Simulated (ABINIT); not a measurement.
# Sr2H6Ru (Fm-3m): changed settings of a GW run in ABINIT, part 2 of 2

A base run on Sr2H6Ru (Fm-3m), then changed inputs.

ABINIT 10.8.3; LDA and many-body steps on it, plane waves. Known limits of the many-body steps: not at the basis limit; no spin polarisation; d states lean on the start; no spin-orbit coupling; coarse k mesh.

So far. Step 3 (Base): The gap on the mesh goes from 2.09 eV to 3.26 eV, a correction of +1.17 eV. Step 4 (Broadening of the poles): Against G0W0 in ABINIT (2×2×2 mesh, 57 bands, screening to 87.1 eV, Godby-Needs plasmon pole), the gap moves by +0.000 eV.

### 6. Exchange cutoff

Level of this step: G0W0 on LDA, plane waves, norm-conserving pseudopotentials (ABINIT).

Contents of run.abi:

```
acell 3*1.0 Angstrom
rprim 
  0.000000000000 3.800000000000 3.800000000000
  3.800000000000 0.000000000000 3.800000000000
  3.800000000000 3.800000000000 -0.000000000000
ntypat 3
znucl 38 1 44
natom 9
typat 1 1 2 2 2 2 2 2 3
xred 
  0.250000000000 0.250000000000 0.250000000000
  0.750000000000 0.750000000000 0.750000000000
  0.777000000000 0.223000000000 0.223000000000
  0.223000000000 0.777000000000 0.223000000000
  0.223000000000 0.777000000000 0.777000000000
  0.777000000000 0.223000000000 0.777000000000
  0.223000000000 0.223000000000 0.777000000000
  0.777000000000 0.777000000000 0.223000000000
  0.000000000000 0.000000000000 0.000000000000
pp_dirpath "pseudos"
pseudos "Sr.upf, H.upf, Ru.upf"
ecut 40
ngkpt 2 2 2
nshiftk 1
shiftk 0 0 0
kptopt 1
chksymbreak 0
istwfk *1
occopt 1
irdwfk 1
optdriver 4
nband 57
gwcalctyp 0
ecutsigx 12
symsigma 1
nkptgw 2
kptgw 
  0.0000000000 0.0000000000 0.0000000000
  0.5000000000 0.5000000000 0.0000000000
bdgw 
  19 23
  20 23
ecuteps 3.2
irdscr 1
ppmodel 1
indata_prefix "in"
outdata_prefix "out"
tmpdata_prefix "tmp"
```

Started as:

```bash
OMP_NUM_THREADS=1 mpirun -n 4 abinit run.abi > log
```

Output:

```text
.Version 10.8.3 of ABINIT. v10.8.2 released Aug 2026.

 Symmetries : space group Fm -3 m (#225); Bravais cF (face-center cubic)
[... echo of the input left out ...]
== DATASET  1 ==================================================================
-   mpi_nproc: 4, omp_nthreads: 1 (-1 if OMP is not activated)

--- !DatasetInfo
iteration_state: {dtset: 1, }
dimensions: {natom: 9, nkpt: 3, mband: 57, nsppol: 1, nspinor: 1, nspden: 1, mpw: 8952, }
cutoff_energies: {ecut:  40.0, pawecutdg:  -1.0, }
electrons: {nelect:   4.20000000E+01, charge:   0.00000000E+00, occopt:   1.00000000E+00, tsmear:   1.00000000E-02, }

 SIGMA: Calculation of the GW corrections

 Based on a program developped by R.W. Godby, V. Olevano, G. Onida, and L. Reining.
 Incorporated in ABINIT by V. Olevano, G.-M. Rignanese, and M. Torrent.
.Using double precision arithmetic ; gwpc =  8

[... cell and pseudopotentials left out ...]
--------------------------------------------------------------------------------

 ==== K-mesh for the wavefunctions ====
 Number of points in the irreducible wedge :     3
[... list of points left out ...]
 Together with 48 symmetry operations and time-reversal symmetry
 yields     8 points in the full Brillouin Zone.

 ==== Q-mesh for screening function ====
 Number of points in the irreducible wedge :     3
[... list of points left out ...]
 Together with 48 symmetry operations and time-reversal symmetry
 yields     8 points in the full Brillouin Zone.

 vcoul_init : cutoff-mode = AUXILIARY_FUNCTION
 q-points for optical limit:   1
     1)      0.000010    0.000020    0.000030
 setmesh: FFT mesh size selected  =    45x   45x   45
          total number of points  =        91125

 Number of electrons calculated from density =   42.0000; Expected =   42.0000
[...]
number of omega for Sigma on real axis              0
 max omega for Sigma on real axis  [eV]           0.00
 zcut for avoiding poles [eV]                     0.10

 EPSILON^-1 parameters (SCR file):
 dimension of the eps^-1 matrix on file            181
 dimension of the eps^-1 matrix used               181
 number of plane-waves for wavefunctions          8873
 number of bands                                    57
 number of q-points in IBZ                           3
 number of frequencies                               2
 number of real frequencies                          1
 number of imag frequencies                          1

 matrix elements of self-energy operator (all in [eV])

 Perturbative Calculation

--- !SelfEnergy_ee
iteration_state: {dtset: 1, }
kpoint     : [   0.000,    0.000,    0.000, ]
spin       : 1
KS_gap     :    3.716
QP_gap     :    5.167
Delta_QP_KS:    1.451
data: !SigmaeeData |
     Band     E0 <VxcDFT>   SigX SigC(E0)      Z dSigC/dE  Sig(E)    E-E0       E
       19   4.731 -18.587 -21.621   4.109   0.774  -0.291 -17.754   0.833   5.564
       20   4.731 -18.587 -21.621   4.109   0.774  -0.291 -17.754   0.833   5.564
       21   4.731 -18.587 -21.621   4.109   0.774  -0.291 -17.754   0.833   5.564
[...]
--- !SelfEnergy_ee
iteration_state: {dtset: 1, }
kpoint     : [   0.500,    0.500,    0.000, ]
spin       : 1
KS_gap     :    2.154
QP_gap     :    3.219
Delta_QP_KS:    1.065
data: !SigmaeeData |
     Band     E0 <VxcDFT>   SigX SigC(E0)      Z dSigC/dE  Sig(E)    E-E0       E
[...]
22   6.824 -13.676  -8.710  -2.640   0.826  -0.211 -11.756   1.920   8.745
       23   8.111 -10.143  -4.775  -3.076   0.844  -0.185  -8.209   1.934  10.044

== END DATASET(S) ==============================================================
================================================================================

 -outvars: echo values of variables after computation  --------
           etotal      0.0000000000E+00
            nband          57
             nkpt           3
          spgroup         225
 [... the other variables as echoed above ...]

 Calculation completed.
```

The job ended after 7.7 s (4 MPI ranks of Arm Neoverse N1, shared host; peak memory 0.67 GiB; 30 s of CPU time).

This step gave:

```
G0W0 gap on the points computed              : 3.181 eV
starting gap on the mesh                     : 2.093 eV
k of the valence top                         : 0, 0, 0
k of the conduction bottom                   : 0.5, 0.5, 0
Z at the valence top                         : 0.774
Z at the conduction bottom                   : 0.826
least direct G0W0 gap on the computed points : 3.220 eV
```

### 7. Scissors in G

run.abi: that of step 6 with these lines changed.

```diff
@@ -33,3 +33,3 @@
 gwcalctyp 0
-ecutsigx 12
+ecutsigx 40
 symsigma 1
@@ -45,2 +45,3 @@
 ppmodel 1
+mbpt_sciss 1.0 eV
 indata_prefix "in"
```

Output:

```text
.Version 10.8.3 of ABINIT. v10.8.2 released Aug 2026.

 Symmetries : space group Fm -3 m (#225); Bravais cF (face-center cubic)
[... echo of the input left out ...]
== DATASET  1 ==================================================================
-   mpi_nproc: 4, omp_nthreads: 1 (-1 if OMP is not activated)

--- !DatasetInfo
iteration_state: {dtset: 1, }
dimensions: {natom: 9, nkpt: 3, mband: 57, nsppol: 1, nspinor: 1, nspden: 1, mpw: 8952, }
cutoff_energies: {ecut:  40.0, pawecutdg:  -1.0, }
electrons: {nelect:   4.20000000E+01, charge:   0.00000000E+00, occopt:   1.00000000E+00, tsmear:   1.00000000E-02, }

 SIGMA: Calculation of the GW corrections

 Based on a program developped by R.W. Godby, V. Olevano, G. Onida, and L. Reining.
 Incorporated in ABINIT by V. Olevano, G.-M. Rignanese, and M. Torrent.
.Using double precision arithmetic ; gwpc =  8

[... cell and pseudopotentials left out ...]
--------------------------------------------------------------------------------

 ==== K-mesh for the wavefunctions ====
 Number of points in the irreducible wedge :     3
[... list of points left out ...]
 Together with 48 symmetry operations and time-reversal symmetry
 yields     8 points in the full Brillouin Zone.

 ==== Q-mesh for screening function ====
 Number of points in the irreducible wedge :     3
[... list of points left out ...]
 Together with 48 symmetry operations and time-reversal symmetry
 yields     8 points in the full Brillouin Zone.

 vcoul_init : cutoff-mode = AUXILIARY_FUNCTION
 q-points for optical limit:   1
     1)      0.000010    0.000020    0.000030
 setmesh: FFT mesh size selected  =    60x   60x   60
          total number of points  =       216000

 Number of electrons calculated from density =   42.0000; Expected =   42.0000
[...]
max omega for Sigma on real axis  [eV]           0.00
 zcut for avoiding poles [eV]                     0.10
 scissor energy [eV]                              1.00

 EPSILON^-1 parameters (SCR file):
 dimension of the eps^-1 matrix on file            181
 dimension of the eps^-1 matrix used               181
 number of plane-waves for wavefunctions          8873
 number of bands                                    57
 number of q-points in IBZ                           3
 number of frequencies                               2
 number of real frequencies                          1
 number of imag frequencies                          1

 matrix elements of self-energy operator (all in [eV])

 Perturbative Calculation

--- !SelfEnergy_ee
iteration_state: {dtset: 1, }
kpoint     : [   0.000,    0.000,    0.000, ]
spin       : 1
KS_gap     :    3.716
QP_gap     :    5.404
Delta_QP_KS:    1.688
data: !SigmaeeData |
     Band     E0 <VxcDFT>   SigX SigC(E0)      Z dSigC/dE  Sig(E)    E-E0       E
       19   4.731 -18.587 -21.930   4.142   0.776  -0.289 -17.967   0.620   5.351
       20   4.731 -18.587 -21.930   4.142   0.776  -0.289 -17.967   0.620   5.351
       21   4.731 -18.587 -21.930   4.142   0.776  -0.289 -17.967   0.620   5.351
[...]
--- !SelfEnergy_ee
iteration_state: {dtset: 1, }
kpoint     : [   0.500,    0.500,    0.000, ]
spin       : 1
KS_gap     :    2.154
QP_gap     :    3.413
Delta_QP_KS:    1.259
data: !SigmaeeData |
     Band     E0 <VxcDFT>   SigX SigC(E0)      Z dSigC/dE  Sig(E)    E-E0       E
[...]
22   6.824 -13.676  -8.905  -2.678   0.828  -0.208 -11.771   1.905   8.729
       23   8.111 -10.143  -4.778  -3.092   0.844  -0.184  -8.069   2.074  10.185

== END DATASET(S) ==============================================================
================================================================================

 -outvars: echo values of variables after computation  --------
           etotal      0.0000000000E+00
            nband          57
             nkpt           3
          spgroup         225
 [... the other variables as echoed above ...]

 Calculation completed.
```

Elapsed: 8.6 s, on 4 MPI ranks; peak memory 1.1 GiB; 34 s of CPU time.

Numbers from this step:

| Item | Value |
| --- | --- |
| G0W0 gap on the points computed | 3.378 eV |
| starting gap on the mesh | 2.093 eV |
| k of the valence top | 0, 0, 0 |
| k of the conduction bottom | 0.5, 0.5, 0 |
| Z at the valence top | 0.776 |
| Z at the conduction bottom | 0.828 |
| least direct G0W0 gap on the computed points | 3.413 eV |

### 8. More bands than the file holds

run.abi: that of step 7 with these lines changed.

```diff
@@ -31,3 +31,3 @@
 optdriver 4
-nband 57
+nband 171
 gwcalctyp 0
@@ -45,3 +45,2 @@
 ppmodel 1
-mbpt_sciss 1.0 eV
 indata_prefix "in"
```

Output:

```text
.Version 10.8.3 of ABINIT. v10.8.2 released Aug 2026.

 Symmetries : space group Fm -3 m (#225); Bravais cF (face-center cubic)
================================================================================
 Values of the parameters that define the memory need of the present run
     intxc =       0    ionmov =       0      iscf =       7    lmnmax =       6
     lnmax =       6     mgfft =      60  mpssoang =       3    mqgrid =    3001
     natom =       9  nloc_mem =       1    nspden =       1   nspinor =       1
    nsppol =       1      nsym =      48    n1xccc =    2501    ntypat =       3
    occopt =       1   xclevel =       1
-    mband =         171        mffmem =           1         mkmem =           1
       mpw =        8952          nfft =      216000          nkpt =           3
================================================================================
  Rough estimation (10% accuracy) of disk space for files :
================================================================================

--------------------------------------------------------------------------------
------------- Echo of variables that govern the present computation ------------
--------------------------------------------------------------------------------
 -outvars: echo values of preprocessed input variables --------
            acell      1.8897261259E+00  1.8897261259E+00  1.8897261259E+00 Bohr

             bdgw          19      23      20      23
      chksymbreak           0
             ecut      4.00000000E+01 Hartree
          ecuteps      3.20000000E+00 Hartree
         ecutsigx      4.00000000E+01 Hartree
          ecutwfn      4.00000000E+01 Hartree
-          fftalg         312
           irdscr           1
           irdwfk           1

[...]
R(1)=  0.0000000  7.1809593  7.1809593  G(1)= -0.0696286  0.0696286  0.0696286
 R(2)=  7.1809593  0.0000000  7.1809593  G(2)=  0.0696286 -0.0696286  0.0696286
 R(3)=  7.1809593  7.1809593  0.0000000  G(3)=  0.0696286  0.0696286 -0.0696286
 Unit cell volume ucvol=  7.4058922E+02 bohr^3
 Angles (23,13,12)=  6.00000000E+01  6.00000000E+01  6.00000000E+01 degrees

--- Pseudopotential description ------------------------------------------------
- Sr Generated using ONCVPSP code by D. R. Hamann
- 38.00000  10.00000  180309                  znucl, zion, pspdat
12 -1012 2 -1 1812                            pspcod,pspxc,lmax,lloc,mmax
     nproj     2     2     2
  pspatm : epsatm=   12.22067766
         --- l  ekb(1:nproj) -->
[...]
pspatm: atomic psp has been read  and splines computed

- H Generated using ONCVPSP code by D. R. Hamann
-  1.00000   1.00000  180309                  znucl, zion, pspdat
12 -1012 1 -1 1180                            pspcod,pspxc,lmax,lloc,mmax
     nproj     2     1     0
  pspatm : epsatm=    0.35439867
         --- l  ekb(1:nproj) -->
[...]
1   -0.275071
 pspatm: atomic psp has been read  and splines computed

- Ru Generated using ONCVPSP code by D. R. Hamann
- 44.00000  16.00000  180309                  znucl, zion, pspdat
12 -1012 2 -1 1548                            pspcod,pspxc,lmax,lloc,mmax
     nproj     2     2     2
  pspatm : epsatm=   20.30498890
         --- l  ekb(1:nproj) -->
[...]
1    7.257693    1.032028
             2    1.511972    0.370111
 pspatm: atomic psp has been read  and splines computed

   1.96865492E+03                                ecore*ucvol(ha*bohr**3)
--------------------------------------------------------------------------------

--- !ERROR
message: |
    Number of bands stored WFK file is less than required.
    WFK mband: 61, self-energy nband: 171

--- !ERROR
message: |
    Number of bands stored WFK file is less than required.
    WFK mband: 61, self-energy nband: 171

--- from the log ---
Number of bands stored WFK file is less than required.
    WFK mband: 61, self-energy nband: 171
```

The job ended after 3.7 s (4 MPI ranks; peak memory 0.19 GiB).

The run stopped with an error after 3.7 s.

The program's words: Number of bands stored WFK file is less than required. WFK mband: 61, self-energy nband: 171

The fault put into this input: more bands than the file holds.

### 9. Side by side

Times are wall times on 4 MPI ranks of Arm Neoverse N1, shared host, good to a factor of about two. A run's time includes the screening step that it read.

```csv
run,mesh,bands,screening cutoff (eV),DFT gap (eV),gap on the mesh (eV),direct (eV),ε∞ used,time
base,2×2×2,57,87.1,2.093,3.260,3.295,4.58,24 s
broadening of the poles,2×2×2,57,87.1,2.093,3.260,3.295,4.58,24 s
smaller part of the screening matrix,2×2×2,57,21.8,2.093,3.653,3.681,4.58,23 s
exchange cutoff,2×2×2,57,87.1,2.093,3.181,3.220,4.58,23 s
scissors in G,2×2×2,57,87.1,2.093,3.378,3.413,4.58,24 s
```

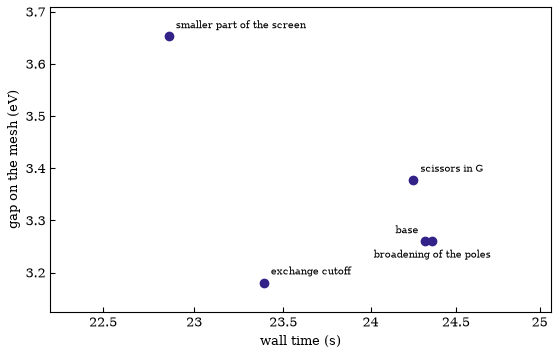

Result against wall time.

### 10. Summary of results

```
base                                 : 3.260 eV
broadening of the poles              : 3.260 eV
smaller part of the screening matrix : 3.653 eV
exchange cutoff                      : 3.181 eV
scissors in G                        : 3.378 eV
known limits                         : not at the basis limit; no spin polarisation; d states lean on the start; no spin-orbit coupling; coarse k mesh
```

Broadening of the poles: no change against base (keys changed: zcut). Smaller part of the screening matrix: +0.393 eV against base (keys changed: ecuteps). Exchange cutoff: −0.079 eV against base (keys changed: ecutsigx). Scissors in G: +0.118 eV against base (keys changed: mbpt_sciss). Bands and cutoff are finite, so the gap is not at the basis limit. The miss can reach some tenths of an eV and take either sign; the mesh is an error of its own. In the G0W0 runs levels were corrected at 2 k points alone, so a gap called «on the mesh» is the least over those, and an edge elsewhere would be missed. The 2×2×2 mesh is coarse for this cell, which bears on the long-range parts of exchange and screening. The runs have no spin polarisation. For a closed low-spin shell that is the natural state; where a d or f shell is open it is a constraint, and the gap is then not the crystal's own. With d states at the gap, one-shot GW leans hard on its start. The many-body steps are scalar-relativistic: spin-orbit coupling is not in them.

[Paths, hosts, dates, memory and timing lines, banners, echoed tables and standing remarks are left out of the program output.]

[Logs are printed without paths, hosts, clocks, repeated set-up lines and the standing remarks that a program may print on its own settings, such as how far it seeks lower states.]

[Runs of the session that timed out or met a known fault of the program may be left out.]

[Hosts, paths, dates, database ids (printed as entryN), source tags and the programs' standing remarks are cut or masked in the printed files.]

[G0W0 gaps are taken among the corrected bands and points alone; a level outside them can change the order at an edge.]

[Where the unnamed code stands beside ABINIT at settings called matched, ABINIT's density can come from a denser mesh and the files from another edition; pairs whose starting gaps differed by over 0.03 eV were left out, so agreement reads better than it is.]
